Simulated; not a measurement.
## Ca_B in BP (F-43m), charge −1

How does the lattice of BP (F-43m) respond to Ca_B at charge −1, and which states lie at the filling edge? The model is a cell of 54 host atoms with 1 B taken out and 1 Ca put in.

Method: plane-wave PAW DFT, r2SCAN; relaxation and single points of a defect supercell at fixed charge in a uniform background.

## Step 1: The structure

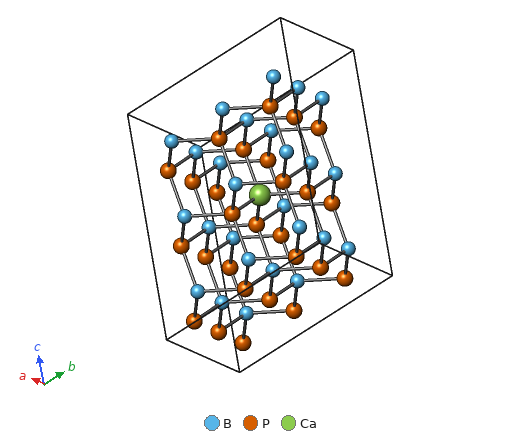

Start, viewed slightly off an axis; boron blue, phosphorus orange, calcium green.

The cell holds 54 atoms: 26 B, 27 P and 1 Ca. Cell: a = 9.623 Å, b = 9.623 Å, c = 9.623 Å, α = 60.0°, β = 60.0°, γ = 60.0°. It derives from BP (space group F-43m). Nearest the centre at fractional (0.667, 0.333, 0.667): Ca47 at 0.00 Å, P22 at 1.96 Å, P40 at 1.96 Å, P24 at 1.96 Å, P28 at 1.96 Å, B41 at 3.21 Å, B35 at 3.21 Å, B29 at 3.21 Å. The cell carries charge −1.

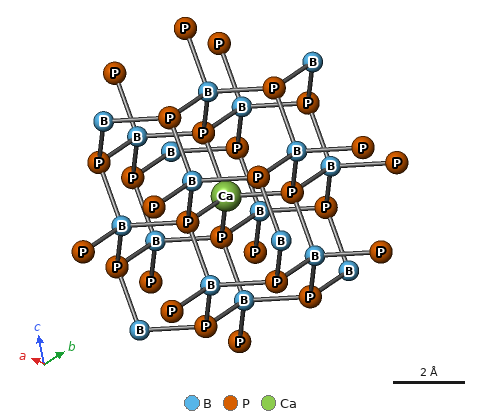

The atoms within 5 Å of the centre.

Screening for the image-charge correction: ε∞ = 9.31, ε0 = 9.42, computed on the host (DFPT, PBEsol, on the r2SCAN cell), and a cell off the functional's own equilibrium shifts the ionic part.

The cell's shortest repeat is 9.6 Å.

## Step 2: Geometry, r2SCAN

Each atom starts 0.05 Å or so off its site in a random direction: a symmetric start keeps its symmetry, and would miss off-centre moves and Jahn–Teller distortions. Forces are taken on a 2×2×2 shifted mesh. The cell holds 1 electron more than the neutral one, with a uniform background that keeps it neutral on the whole.

qm1.relax/input.yaml

```yaml
crystal:
  lattice:
    - [0.0, 6.80455623, 6.80455623]
    - [6.80455623, 0.0, 6.80455623]
    - [6.80455623, 6.80455623, 0.0]
  atoms:
    - { symbol: B, position: [0.0, 0.0, 0.0] }
    - { symbol: P, position: [0.25, 0.25, 0.25] }
    - { symbol: B, position: [0.0, 0.0, 0.33333333] }
    - { symbol: P, position: [0.25, 0.25, 0.58333333] }
    - { symbol: B, position: [0.0, 0.0, 0.66666667] }
    - { symbol: P, position: [0.25, 0.25, 0.91666667] }
    - { symbol: B, position: [0.0, 0.33333333, 0.0] }
    - { symbol: P, position: [0.25, 0.58333333, 0.25] }
    - { symbol: B, position: [0.0, 0.33333333, 0.33333333] }
    - { symbol: P, position: [0.25, 0.58333333, 0.58333333] }
    - { symbol: B, position: [0.0, 0.33333333, 0.66666667] }
    - { symbol: P, position: [0.25, 0.58333333, 0.91666667] }
    - { symbol: B, position: [0.0, 0.66666667, 0.0] }
    - { symbol: P, position: [0.25, 0.91666667, 0.25] }
    - { symbol: B, position: [0.0, 0.66666667, 0.33333333] }
    - { symbol: P, position: [0.25, 0.91666667, 0.58333333] }
    - { symbol: B, position: [0.0, 0.66666667, 0.66666667] }
    - { symbol: P, position: [0.25, 0.91666667, 0.91666667] }
    - { symbol: B, position: [0.33333333, 0.0, 0.0] }
    - { symbol: P, position: [0.58333333, 0.25, 0.25] }
    - { symbol: B, position: [0.33333333, 0.0, 0.33333333] }
    - { symbol: P, position: [0.58333333, 0.25, 0.58333333] }
    - { symbol: B, position: [0.33333333, 0.0, 0.66666667] }
    - { symbol: P, position: [0.58333333, 0.25, 0.91666667] }
    - { symbol: B, position: [0.33333333, 0.33333333, 0.0] }
    - { symbol: P, position: [0.58333333, 0.58333333, 0.25] }
    - { symbol: B, position: [0.33333333, 0.33333333, 0.33333333] }
    - { symbol: P, position: [0.58333333, 0.58333333, 0.58333333] }
    - { symbol: B, position: [0.33333333, 0.33333333, 0.66666667] }
    - { symbol: P, position: [0.58333333, 0.58333333, 0.91666667] }
    - { symbol: B, position: [0.33333333, 0.66666667, 0.0] }
    - { symbol: P, position: [0.58333333, 0.91666667, 0.25] }
    - { symbol: B, position: [0.33333333, 0.66666667, 0.33333333] }
    - { symbol: P, position: [0.58333333, 0.91666667, 0.58333333] }
    - { symbol: B, position: [0.33333333, 0.66666667, 0.66666667] }
    - { symbol: P, position: [0.58333333, 0.91666667, 0.91666667] }
    - { symbol: B, position: [0.66666667, 0.0, 0.0] }
    - { symbol: P, position: [0.91666667, 0.25, 0.25] }
    - { symbol: B, position: [0.66666667, 0.0, 0.33333333] }
    - { symbol: P, position: [0.91666667, 0.25, 0.58333333] }
    - { symbol: B, position: [0.66666667, 0.0, 0.66666667] }
    - { symbol: P, position: [0.91666667, 0.25, 0.91666667] }
    - { symbol: B, position: [0.66666667, 0.33333333, 0.0] }
    - { symbol: P, position: [0.91666667, 0.58333333, 0.25] }
    - { symbol: B, position: [0.66666667, 0.33333333, 0.33333333] }
    - { symbol: P, position: [0.91666667, 0.58333333, 0.58333333] }
    - { symbol: Ca, position: [0.66666667, 0.33333333, 0.66666667] }
    - { symbol: P, position: [0.91666667, 0.58333333, 0.91666667] }
    - { symbol: B, position: [0.66666667, 0.66666667, 0.0] }
    - { symbol: P, position: [0.91666667, 0.91666667, 0.25] }
    - { symbol: B, position: [0.66666667, 0.66666667, 0.33333333] }
    - { symbol: P, position: [0.91666667, 0.91666667, 0.58333333] }
    - { symbol: B, position: [0.66666667, 0.66666667, 0.66666667] }
    - { symbol: P, position: [0.91666667, 0.91666667, 0.91666667] }
  host:
    repeats: [3, 3, 3]
    atoms:
      - { symbol: B, position: [0.0, 0.0, 0.0] }
      - { symbol: P, position: [0.75, 0.75, 0.75] }
total_charge: -1
basis:
  ecutwfc: 500
  xc_grid: 2
hamiltonian:
  xc: r2scan
  pseudopotentials: { kind: paw, paw: { folder: soft_1 } }
kpoints:
  mp_grid: { grid: [2, 2, 2], shift: [0.5, 0.5, 0.5] }
scf:
  occupations: { method: fixed }
  max_iter: 100
output:
  forces: true
  charged_corrections:
    epsilon: 9.31
    static_epsilon: 9.42
    defect_position: [0.666667, 0.333333, 0.666667]
relax:
  f_tol: 0.02
  max_steps: 80
  random_displacement: { amplitude: 0.05, seed: 8347 }
checkpoint:
  write: "../qm1.relax.run"
  compress: false
  write_wavefunctions: true
  write_every: 100000
```

Launch:

```console
dft run input.yaml --threads 4 --pin off --max-ram 7536MiB --backend cpu --events-out ev --progress --plain --runs-dir out
```

Numbers of over 12 decimals in the logs are rounded to 6 here.

What it wrote:

```text
[... repeated set-up lines and file paths are left out, and long positions are rounded to six places ...]
Engine: dft, aarch64-unknown-linux-gnu
Pseudopotentials: kind: paw
Pseudopotential: B, paw, valence charge 3, recommended cutoff 500 eV (meta_gga), soft_1/B.paw
Pseudopotential: P, paw, valence charge 5, recommended cutoff 500 eV (meta_gga), soft_1/P.paw
Pseudopotential: Ca, paw, valence charge 10, recommended cutoff 500 eV (meta_gga), soft_1/Ca.paw
Functional definition: r2SCAN
  parameter k0 = 0.174
  parameter k1 = 0.065
  parameter a1 = 4.9479
  exchange = r2scan_x(k0 = k0, k1 = k1, a1 = a1)
  correlation = r2scan_c
Crystal: 54 atoms, lattice volume = 630.129 Å³
Basis set: ecut = 500 eV, 16049 PW (Γ), exchange–correlation on 144×144×144 points (8 copies of the dense FFT grid, shifted against one another)
Bands: 166, of which v1, the nominal top of the filled ones, is band 112 counted from 1 (111 counted from 0)
Symmetry: 1 space group operations
k-points: 4 of 8 (time reversal used)
Non-local potential: B, projectors of the file, l = 0: 2, l = 1: 2, l = 2: 1
Non-local potential: P, projectors of the file, l = 0: 2, l = 1: 2, l = 2: 1
Non-local potential: Ca, projectors of the file, l = 0: 3, l = 1: 2, l = 2: 2
PAW form: soft (Blöchl's): semilocal exchange-correlation on the pseudo side does not see the compensation charge
PAW frozen core: B, regenerated for the run's functional (the file was generated under x = pbe(κ = 0.804, μ = 0.219515), c = pbe(β = 0.066725))
PAW frozen core: P, regenerated for the run's functional (the file was generated under x = pbe(κ = 0.804, μ = 0.219515), c = pbe(β = 0.066725))
PAW frozen core: Ca, regenerated for the run's functional (the file was generated under x = pbe(κ = 0.804, μ = 0.219515), c = pbe(β = 0.066725))
PAW one-centre angular grid: B, 302 points (default); XC on 223 of its mesh's 2233 points in the sphere
PAW one-centre angular grid: P, 302 points (default); XC on 160 Gauss nodes
PAW one-centre angular grid: Ca, 302 points (default); XC on 160 Gauss nodes
Initial density: superposition of atomic densities (chi_scale 0.1, normalization cell, long waves kept (reshape's long-wave potential 0.14 eV rms))
Initial wavefunctions: pseudopotential atomic-orbital guess
Functional: x = r2scan, c = r2scan; τ floored in thin density (d = 2e-4 eV/Å³)
SCF iter   1: F=—  HF=-26412.692482 eV  |F-HF|=—  |Δ(HF+E_count)|=         —  Δρ=1.10e-1  dr2=2.19e2  dr2_τ=9.19e0  ethr=3.10e-3  ⟨swp⟩=6.0  Hψ=2888  notcnv=0  defer=208
preconditioner: auto → Resta (q_TF=auto, 2.296 Å⁻¹)  ε∞=4.6  [insulator: Δε(μ)=0.047 eV  Ē_g=11.425 eV  n_scr=136 (ndim 8)  ℏωp=21.7 eV  f_vac=0.000  ε∞_Penn≈4.6]
SCF iter   2: F=—  HF=-26392.787796 eV  |F-HF|=—  |Δ(HF+E_count)|=    1.99e1  Δρ=5.54e-2  dr2=3.38e1  dr2_τ=5.06e0  ethr=3.10e-3  ⟨swp⟩=7.0  Hψ=1353  notcnv=0  defer=200
SCF iter   3: F=—  HF=-26388.536042 eV  |F-HF|=—  |Δ(HF+E_count)|=    4.25e0  Δρ=3.13e-2  dr2=5.96e0  dr2_τ=1.09e-1  ethr=3.10e-3  ⟨swp⟩=6.5  Hψ=1581  notcnv=0  defer=207
SCF iter   4: F=—  HF=-26388.079215 eV  |F-HF|=—  |Δ(HF+E_count)|=   4.57e-1  Δρ=9.02e-3  dr2=1.00e0  dr2_τ=1.04e-1  ethr=2.66e-3  ⟨swp⟩=3.0  Hψ=1172  notcnv=0  defer=207
SCF iter   5: F=—  HF=-26387.853628 eV  |F-HF|=—  |Δ(HF+E_count)|=   2.26e-1  Δρ=2.39e-3  dr2=8.11e-2  dr2_τ=2.43e-3  ethr=4.46e-4  ⟨swp⟩=4.5  Hψ=963  notcnv=0  defer=208
SCF iter   6: F=—  HF=-26387.847164 eV  |F-HF|=—  |Δ(HF+E_count)|=   6.46e-3  Δρ=7.26e-4  dr2=4.11e-3  dr2_τ=1.49e-4  ethr=3.62e-5  ⟨swp⟩=4.8  Hψ=1123  notcnv=0  defer=208
SCF iter   7: F=—  HF=-26387.847408 eV  |F-HF|=—  |Δ(HF+E_count)|=   2.44e-4  Δρ=1.32e-4  dr2=1.38e-4  dr2_τ=1.06e-5  ethr=1.84e-6  ⟨swp⟩=3.0  Hψ=1090  notcnv=0  defer=208
SCF iter   8: F=-26387.847419 eV  HF=-26387.847421 eV  |F-HF|=2.35e-6  |Δ(HF+E_count)|=   1.32e-5  Δρ=2.98e-5  dr2=7.16e-6  dr2_τ=5.99e-7  ethr=4.46e-9  ⟨swp⟩=5.0  Hψ=2688  notcnv=0
SCF 1 converged in 8 iterations: F = -26387.847419 eV  dr2 = 7.16e-6
  greatest PAW one-centre occupation: 0.995 electrons in one spin orbital (limit 2), on the Ca atom at site 46 (counted from 0), in its partial waves of l = 0
relax step   1: F+E_penalty+E_count = -26387.84741891 eV  Δ(F+E_penalty+E_count) = +0.000e0 eV  max|allowed force component| = 8.266e0 eV/Å  Δτ_max = 0.0000 Å  (8 SCF iters, dr2 threshold 1.00e-5 eV, accepted)
[... the SCF cycles and remarks between the steps are left out from here to the last step ...]
relax step   2: F+E_penalty+E_count = -26395.05360591 eV  Δ(F+E_penalty+E_count) = -7.206e0 eV  max|allowed force component| = 4.212e0 eV/Å  Δτ_max = 0.1949 Å  (5 SCF iters, dr2 threshold 1.00e-4 eV, accepted)
relax step   3: F+E_penalty+E_count = -26398.08558317 eV  Δ(F+E_penalty+E_count) = -3.032e0 eV  max|allowed force component| = 1.054e0 eV/Å  Δτ_max = 0.1993 Å  (5 SCF iters, dr2 threshold 1.00e-4 eV, accepted)
relax step   4: F+E_penalty+E_count = -26398.53330883 eV  Δ(F+E_penalty+E_count) = -4.477e-1 eV  max|allowed force component| = 6.854e-1 eV/Å  Δτ_max = 0.2000 Å  (5 SCF iters, dr2 threshold 6.97e-5 eV, accepted)
relax step   5: F+E_penalty+E_count = -26398.85199557 eV  Δ(F+E_penalty+E_count) = -3.187e-1 eV  max|allowed force component| = 4.518e-1 eV/Å  Δτ_max = 0.1962 Å  (5 SCF iters, dr2 threshold 2.94e-5 eV, accepted)
relax step   6: F+E_penalty+E_count = -26399.06252070 eV  Δ(F+E_penalty+E_count) = -2.105e-1 eV  max|allowed force component| = 5.479e-1 eV/Å  Δτ_max = 0.1964 Å  (5 SCF iters, dr2 threshold 8.62e-5 eV, accepted)
relax step   7: F+E_penalty+E_count = -26399.18786200 eV  Δ(F+E_penalty+E_count) = -1.253e-1 eV  max|allowed force component| = 2.169e-1 eV/Å  Δτ_max = 0.2000 Å  (5 SCF iters, dr2 threshold 1.00e-4 eV, accepted)
relax step   8: F+E_penalty+E_count = -26399.21935559 eV  Δ(F+E_penalty+E_count) = -3.149e-2 eV  max|allowed force component| = 1.098e-1 eV/Å  Δτ_max = 0.1580 Å  (5 SCF iters, dr2 threshold 7.37e-6 eV, accepted)
relax step   9: F+E_penalty+E_count = -26399.22050137 eV  Δ(F+E_penalty+E_count) = -1.146e-3 eV  max|allowed force component| = 5.810e-2 eV/Å  Δτ_max = 0.0110 Å  (4 SCF iters, dr2 threshold 1.89e-6 eV, accepted)
relax step  10: F+E_penalty+E_count = -26399.22063489 eV  Δ(F+E_penalty+E_count) = -1.335e-4 eV  max|allowed force component| = 2.532e-2 eV/Å  Δτ_max = 0.0048 Å  (4 SCF iters, dr2 threshold 8.66e-7 eV, accepted)
SCF iter   1: F=—  HF=-26399.220915 eV  |F-HF|=—  |Δ(HF+E_count)|=         —  Δρ=6.57e-5  dr2=2.78e-5  dr2_τ=3.52e-5  ethr=9.53e-8  ⟨swp⟩=5.0  Hψ=1351  notcnv=0  defer=208
SCF iter   2: F=—  HF=-26399.220703 eV  |F-HF|=—  |Δ(HF+E_count)|=   2.12e-4  Δρ=3.65e-5  dr2=6.43e-6  dr2_τ=9.88e-8  ethr=1.24e-8  ⟨swp⟩=2.0  Hψ=1144  notcnv=0  defer=207
SCF iter   3: F=—  HF=-26399.220703 eV  |F-HF|=—  |Δ(HF+E_count)|=   4.80e-7  Δρ=5.68e-6  dr2=1.43e-7  dr2_τ=1.33e-8  ethr=2.87e-9  ⟨swp⟩=2.0  Hψ=920  notcnv=0  defer=207
SCF iter   4: F=-26399.220703 eV  HF=-26399.220703 eV  |F-HF|=1.70e-9  |Δ(HF+E_count)|=   3.95e-8  Δρ=1.27e-6  dr2=9.05e-9  dr2_τ=7.51e-10  ethr=4.46e-11  ⟨swp⟩=5.0  Hψ=2039  notcnv=0
SCF 11 converged in 4 iterations: F = -26399.220703 eV  dr2 = 9.05e-9
relax step  11: F+E_penalty+E_count = -26399.22070257 eV  Δ(F+E_penalty+E_count) = -6.768e-5 eV  max|allowed force component| = 2.458e-3 eV/Å  Δτ_max = 0.0013 Å  (4 SCF iters, accepted)
NSCF: frozen V_eff on 4 k-points
the band table was solved once a step of the walk had ended and its energy, with any forces and stress, was formed, with the checks that follow a solve (3959 applications of the Hamiltonian). They found nothing against the state; [...]
iter 1 solved again at ethr=4.04e-12 eV; its pass at ethr=3.10e-3 eV (dr2=9.05e-9 eV) is discarded
SCF iter   1: F=—  HF=-26399.220703 eV  |F-HF|=—  |Δ(HF+E_count)|=         —  Δρ=1.27e-6  dr2=9.06e-9  dr2_τ=7.51e-10  ethr=4.04e-12  ⟨swp⟩=1.0  Hψ=1844  notcnv=0
SCF iter   2: F=-26399.220703 eV  HF=-26399.220703 eV  |F-HF|=1.24e-9  |Δ(HF+E_count)|=   1.77e-9  Δρ=7.88e-7  dr2=3.17e-9  dr2_τ=1.17e-10  ethr=4.04e-12  ⟨swp⟩=3.0  Hψ=1155  notcnv=0
SCF 12 converged in 2 iterations: F = -26399.220703 eV  dr2 = 3.17e-9
NSCF: frozen V_eff on 4 k-points
the band table was solved once a step of the walk had ended and its energy, with any forces and stress, was formed, with the checks that follow a solve (2468 applications of the Hamiltonian). They found nothing against the state; [...]
SCF converged after 2 iterations
Free energy (F): -26399.220703 eV
Harris-Foulkes:  -26399.220703 eV  (|F-HF|=1.24e-9)
Internal energy: -26399.220703 eV  (E = F + TS)
E sigma→0 (E₀):  -26399.220703 eV
Fermi energy:    10.226596 eV
--- Per-component energies (eV) ---
  E_band       = 455.045523
  E_kinetic    = 3517.208864
  E_local      = -2341.593576  (includes V_loc(G=0)·N_el)
  E_nonlocal   = 1138.849427
  E_hartree    = 727.877375
  E_xc         = -2857.966041
  E_vxc        = -3113.102479  (∫ρ·V_xc dr)
  E_paw        = -18226.213356  (= ΣΔE_a)
  E_vpaw       = -346.038961  (= ΣTr[D̂ρ^β])
  E_aug_tail   = 0.000004  (compensation charges beyond the density's cutoff)
  E_vtau       = 143.967529  (kinetic-family band-sum trace: ∫τ·v_τ [+ j·A + Jᵃ·Aᵃ] dr)
  E_ewald      = -8354.230496
  E_core_change = -3.152904  (= ΣΔE_core)
  E_smearing   = -0.000000  (= −TS)
  E_closure    = 0.000000  (closes the sum)
  E_deformation_potential = -16.719529  (in the stress; not in F)
  Σ components = -26399.220703   (vs F -26399.220703, Δ=0.00e0)
--- Forces (eV/Å), atoms counted from 1 ---
  atom   1  B     -0.00018023     0.00005446    -0.00016960
  atom   2  P     -0.00010032     0.00039864     0.00007775
  [... 19 atoms left out ...]
  atom  22  P     -0.00049559     0.00057856    -0.00006248
  [... 1 atom left out ...]
  atom  24  P     -0.00069189     0.00034026    -0.00090525
  atom  25  B     -0.00003098     0.00031803    -0.00001458
  [... 2 atoms left out ...]
  atom  28  P      0.00000297    -0.00016102     0.00129032
  atom  29  B     -0.00013032    -0.00039624    -0.00029465
  [... 5 atoms left out ...]
  atom  35  B      0.00003868    -0.00008284    -0.00075577
  [... 4 atoms left out ...]
  atom  40  P     -0.00132080     0.00106210     0.00047988
  atom  41  B      0.00016654     0.00041989     0.00006011
  [... 3 atoms left out ...]
  atom  45  B     -0.00019797    -0.00051629    -0.00031398
  [... 1 atom left out ...]
  atom  47  Ca     0.00200726    -0.00150550    -0.00255528
  [... 7 atoms left out ...]
  max |Σ_I F_I| component: 5.47e-3 eV/Å
--- Charged-cell corrections in eV (Makov–Payne, q = -1.000 e, ε = 9.420) ---
  F (periodic)     = -26399.220703  (uncorrected; the corrections below are reported, never added to it)
  E_corr1          = +0.257494  (monopole, q²α_M/2εL)
  F Makov-Payne    = -26398.963208  (F + E_corr1; no measured alignment; for a localised charge, not one spread in a band: unchecked)
  no potential alignment in this run, which stands beside a crystal: run the host's input off dft write-host-input, and read the two finished runs by dft place-levels (neither reads a slab, a wire or a sheet, whose cell leaves a vacuum)
--- Band table (eV) ---
  k-point 0: bands = ["-31.3315", "-11.9064", "-11.6921", "-11.6849", [... 158 left out ...] "16.0854", "16.1878", "16.2742", "16.5436"]
  k-point 1: bands = ["-31.3315", "-11.9064", "-11.6922", "-11.6850", [... 158 left out ...] "15.7675", "15.8140", "15.9215", "15.9713"]
  [... further k-points left out ...]
--- Relaxed structure (11 steps of the walk, 11 accepted, 0 SCFs on fresh bases) ---
  F+E_penalty+E_count = -26399.22070257 eV   max|allowed force component| = 2.458e-3 eV/Å
  atoms:
    - { symbol: B, position: [0.001679, 0.003543, -0.003011] }
    - { symbol: P, position: [0.246479, 0.254817, 0.250281] }
    [... 19 atoms left out ...]
    - { symbol: P, position: [0.551800, 0.219446, 0.537277] }
    [... 1 atom left out ...]
    - { symbol: P, position: [0.553388, 0.221037, 1.020113] }
    - { symbol: B, position: [0.327126, 0.337715, 0.003573] }
    [... 2 atoms left out ...]
    - { symbol: P, position: [0.581660, 0.594043, 0.578377] }
    - { symbol: B, position: [0.326627, 0.337413, 0.664160] }
    [... 5 atoms left out ...]
    - { symbol: B, position: [0.334949, 0.672608, 0.662367] }
    [... 4 atoms left out ...]
    - { symbol: P, position: [0.926633, 0.249363, 0.578233] }
    - { symbol: B, position: [0.669742, -0.005785, 0.664150] }
    [... 3 atoms left out ...]
    - { symbol: B, position: [0.674187, 0.341802, 0.321229] }
    [... 1 atom left out ...]
    - { symbol: Ca, position: [0.610125, 0.277186, 0.721023] }
    [... 7 atoms left out ...]
```

Wall time 4.7 min (4 threads of Arm Neoverse V1, shared host); peak memory 3.1 GiB; 18 min of CPU time.

Relaxation path:

```csv
step,energy less that of the first step (eV),largest force component (eV/Å)
1,0.0000,8.2660
2,-7.2062,4.2120
3,-10.2382,1.0544
4,-10.6859,0.6854
5,-11.0046,0.4518
6,-11.2151,0.5479
7,-11.3404,0.2169
8,-11.3719,0.1098
9,-11.3731,0.0581
10,-11.3732,0.0253
11,-11.3733,0.0025
```

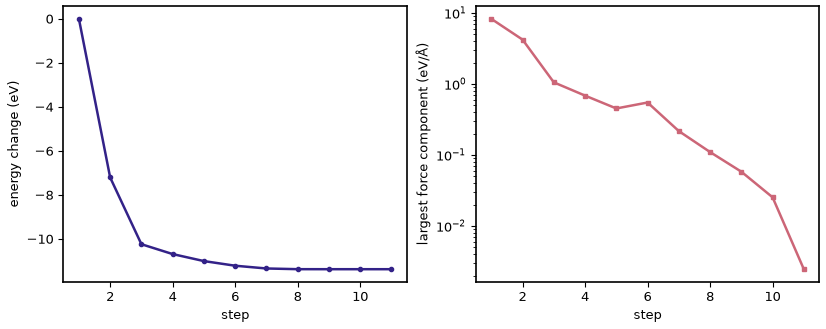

Energy and largest force along the relaxation.

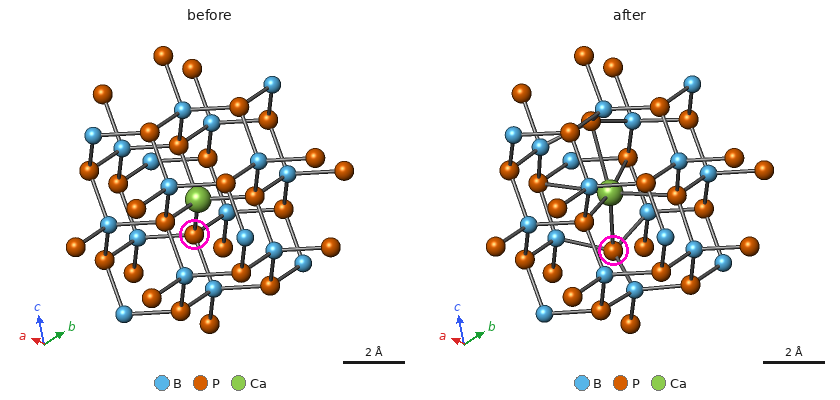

Before and after: the atoms that start within 5 Å of the centre. P22, which moves most, is ringed if it is among them.

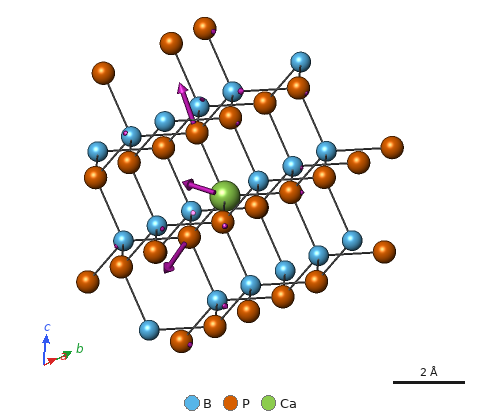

Displacements in the relaxation from the typed sites near the centre, exaggerated, the mean shift taken out; the longest in the cell stands for 0.85 Å.

The atoms that moved most (Å, from the sites as typed, ahead of the random displacement, the mean shift of all atoms taken out):

```csv
atom,dx,dy,dz,length
P22,-0.520,-0.521,-0.424,0.850
P24,0.508,0.507,-0.403,0.823
Ca47,-0.011,-0.008,-0.769,0.769
B43,0.029,0.029,0.115,0.122
B45,-0.024,-0.024,0.107,0.112
P20,-0.001,-0.001,0.083,0.083
P40,-0.038,0.040,0.062,0.083
P28,0.040,-0.038,0.060,0.081
```

The largest force component ends at 0.0025 eV/Å, within the tolerance of 0.02 eV/Å. The energy fell by 11.37 eV, counted from the randomly displaced start.

Neighbours of Ca47 at the end:

```csv
atom,distance (Å)
P22,2.457
P24,2.458
P40,2.570
P28,2.571
B41,2.767
B29,2.770
B37,2.780
B25,2.782
```

(Part 1 of 2 ends here.)

[Logs are printed without paths, hosts, clocks, repeated set-up lines and the standing remarks that a program may print on its own settings, such as how far it seeks lower states.]

[Hosts, paths, dates, database ids (printed as entryN), source tags and the programs' standing remarks are cut or masked in the printed files.]

[A defect's name tells the site on which it was built; relaxed atoms can leave that site.]

[For some hosts the program warned that the k-mesh of the response run may be too coarse for force constants and the static dielectric constant; such warnings are not shown here.]
